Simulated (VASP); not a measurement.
# Infrared lines of GaP

GaP, hexagonal, space group P6₃mc (No. 186); a = 3.831 Å and c = 6.315 Å. Zone-centre modes computed with PBEsol in VASP, at the computed lattice constants. Each line is drawn with a width of 10 cm⁻¹, chosen for the plot; the lines are those of transverse modes, and the longitudinal ones of polar modes lie higher.

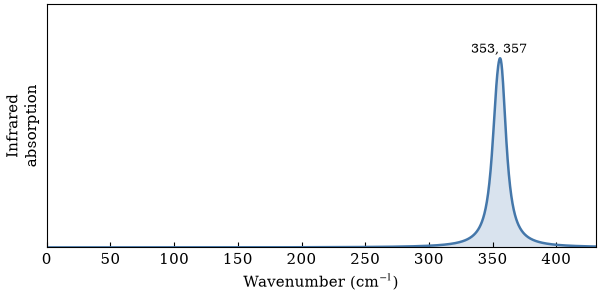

The primitive cell has four atoms, so there are 9 optical modes at the zone centre; they fall on six frequencies. In the infrared spectrum the mode at 356.9 cm⁻¹ is the strongest.

| frequency (cm⁻¹) | modes | infrared (strongest = 100) |
| --- | --- | --- |
| 74.1 | 2 | 0 |
| 228.1 | 1 | 0 |
| 347.7 | 2 | 0 |
| 353.1 | 1 | 59 |
| 356.9 | 2 | 100 |
| 367.0 | 1 | 0 |

Cost of the run (VASP, DFPT phonons and dielectric response, PBEsol, GaP, 4 atoms, k-mesh 10×10×6, cutoff 450 eV): 3.8 min of wall time on 8 MPI ranks of Intel Xeon 6975P-C (Granite Rapids), shared host.
